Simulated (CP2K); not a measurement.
**A series of single points on Cs**

System: Cs (Fm-3m, 1 atom in the cell).
Method: Kohn-Sham DFT of a periodic cell, PBE, GTH-PBE with UZH-TZVP basis, no spin polarisation (CP2K 2026.2).

The 6 runs differ only in the geometry, by an even scaling of the cell at fixed fractional positions. The structure derives from a Materials Project entry.

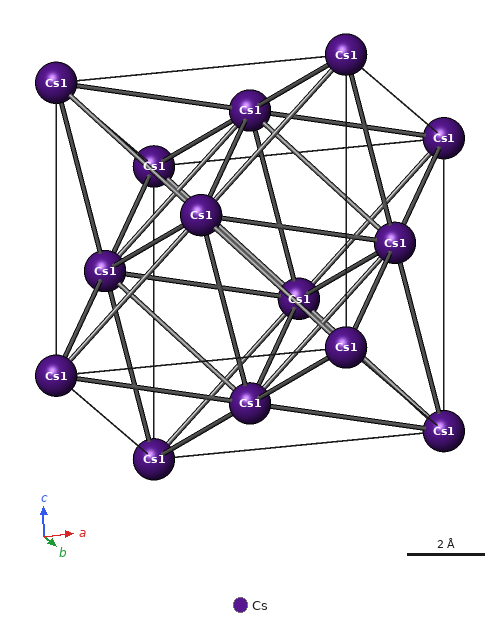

Figure 1. The structure of run 4 (ball-and-stick view of the cell 4 times as large as that of the calculation, set on its symmetry axes, seen at an oblique angle; atoms are numbered from 1 in the order of the input).

**Input of run 4**
```
&GLOBAL
  PROJECT cs_eos
  RUN_TYPE ENERGY_FORCE
  PRINT_LEVEL LOW
&END GLOBAL
&FORCE_EVAL
  METHOD QS
  STRESS_TENSOR ANALYTICAL
  &DFT
    BASIS_SET_FILE_NAME BASIS_MOLOPT_UZH
    POTENTIAL_FILE_NAME POTENTIAL_UZH
    WFN_RESTART_FILE_NAME previous-RESTART.kp
    &MGRID
      CUTOFF 450
      REL_CUTOFF 60
      NGRIDS 5
    &END MGRID
    &QS
      METHOD GPW
      EPS_DEFAULT 1.0E-10
    &END QS
    &KPOINTS
      SCHEME MONKHORST-PACK 6 6 6
      GAMMA_CENTERED T
      SYMMETRY T
      SYMMETRY_BACKEND SPGLIB
    &END KPOINTS
    &SCF
      SCF_GUESS RESTART
      EPS_SCF 1.0E-6
      MAX_SCF 100
      ADDED_MOS 8
      CHOLESKY OFF
      EPS_EIGVAL 1.0E-7
      &DIAGONALIZATION ON
        ALGORITHM STANDARD
      &END DIAGONALIZATION
      &MIXING ON
        METHOD BROYDEN_MIXING
        ALPHA 0.4
        BETA 1.5
        NBUFFER 8
      &END MIXING
      &SMEAR ON
        METHOD FERMI_DIRAC
        ELECTRONIC_TEMPERATURE [K] 580.226
      &END SMEAR
    &END SCF
    &XC
      &XC_FUNCTIONAL
        &GGA_X_PBE
        &END GGA_X_PBE
        &GGA_C_PBE
        &END GGA_C_PBE
      &END XC_FUNCTIONAL
    &END XC
    &PRINT
      &KPOINTS ON
      &END KPOINTS
      &MULLIKEN ON
      &END MULLIKEN
      &MO ON
        ENERGIES T
        OCCUPATION_NUMBERS T
        &EACH
          QS_SCF 0
        &END EACH
        ADD_LAST NUMERIC
      &END MO
    &END PRINT
  &END DFT
  &SUBSYS
    &CELL
      A 5.6207697714 0.0000000000 0.0000000000
      B 2.8103848857 4.8677294109 0.0000000000
      C 2.8103848857 1.6225764703 4.5893393006
      PERIODIC XYZ
    &END CELL
    &COORD
      SCALED
      Cs  0.0000000000 0.0000000000 0.0000000000
    &END COORD
    &KIND Cs
      BASIS_SET TZVP-MOLOPT-PBE-GTH-q9
      POTENTIAL GTH-PBE-q9
    &END KIND
    &PRINT
      &ATOMIC_COORDINATES ON
      &END ATOMIC_COORDINATES
      &CELL ON
      &END CELL
      &SYMMETRY ON
      &END SYMMETRY
    &END PRINT
  &END SUBSYS
  &PRINT
    &FORCES ON
    &END FORCES
    &STRESS_TENSOR ON
    &END STRESS_TENSOR
  &END PRINT
&END FORCE_EVAL
```

Command:
```bash
OMP_NUM_THREADS=1 cp2k.psmp -i cs_eos.inp -o cs_eos.out
```

Lattice vectors (Å) and fractional positions of run 4:
```
   5.620770    0.000000    0.000000
   2.810385    4.867729    0.000000
   2.810385    1.622576    4.589339
Cs  0.000000  0.000000  0.000000
```

Run 3 differs from it as follows:
```diff
-      A 5.6207697714 0.0000000000 0.0000000000
-      B 2.8103848857 4.8677294109 0.0000000000
-      C 2.8103848857 1.6225764703 4.5893393006
+      A 5.5463137228 0.0000000000 0.0000000000
+      B 2.7731568614 4.8032485813 0.0000000000
+      C 2.7731568614 1.6010828604 4.5285461914
```

**Results, with one run withheld**

| run | volume per atom (Å³) | free energy per atom, from the lowest run given (meV) | pressure (GPa) |
| --- | --- | --- | --- |
| 1 | 115.718 | 0.63 | 0.06 |
| 2 | 118.180 | 0.00 | 0.02 |
| 3 | 120.642 | ? | ? |
| 4 | 125.566 | 1.91 | −0.10 |
| 5 | 128.028 | 3.62 | −0.13 |
| 6 | 130.490 | 5.81 | −0.16 |

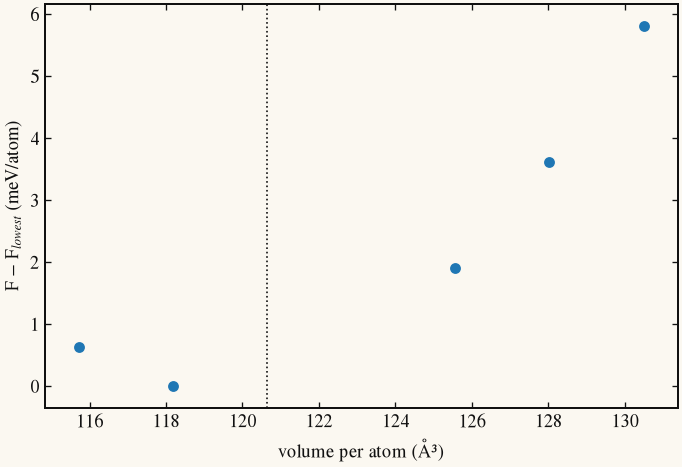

Figure 2. Free energy per atom of the runs given; the dotted line marks run 3.

Fit the runs given and predict run 3.

A cubic polynomial in V^(−2/3) (the Birch–Murnaghan form), fitted to the 5 runs given, misses them by under 0.01 meV per atom. With x = V^(−2/3) − 0.04035 Å⁻², it reads F = 0.80357 − 1865.6 x + 1.0146e+06 x² − 6.5985e+06 x³ (meV per atom). At run 3 it gives 0.04 meV per atom, and the run itself gives 0.04. The slope of the fit gives a pressure −dF/dV of −0.02 GPa there, and the run prints −0.02 GPa. The fit has its minimum at 119.241 Å³ per atom, where V d²F/dV² gives 2.03 GPa: the bulk modulus at this level, since symmetry fixes the shape and the positions.

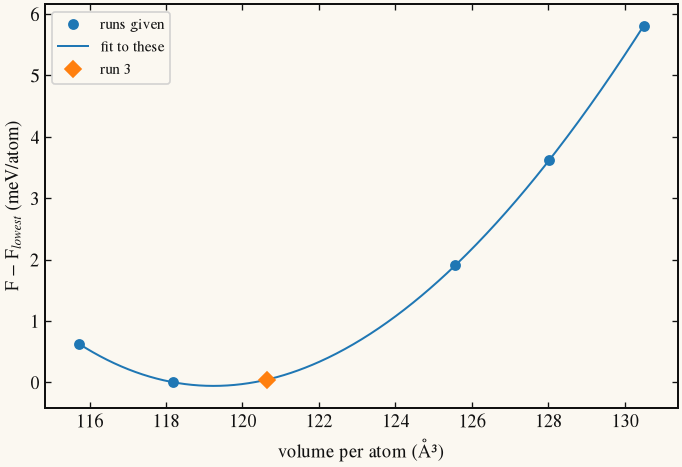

Figure 3. The fit and the withheld run.

**Some lines of the output (run 3)**
```
[...]
 CELL| Volume [angstrom^3]:                                           120.641936
 CELL_REF| Volume [angstrom^3]:                                       120.641936
                        Smear method:                                FERMI_DIRAC
  Step     Update method      Time    Convergence         Total energy    Change
  Fermi energy:                                                 0.05596209556796
  Total energy:                                               -20.12211263353605
  Total energy (extrapolated to T->0):                        -20.12185739529166
 MO| E(Fermi):            0.055962 a.u.          1.522806 eV
```

Run times: 6 timed runs behind this (PBE single point) took 8.9 to 12 s of wall time each (median 9.7 s), on one thread of Arm Neoverse V1. The hosts were shared with other jobs.
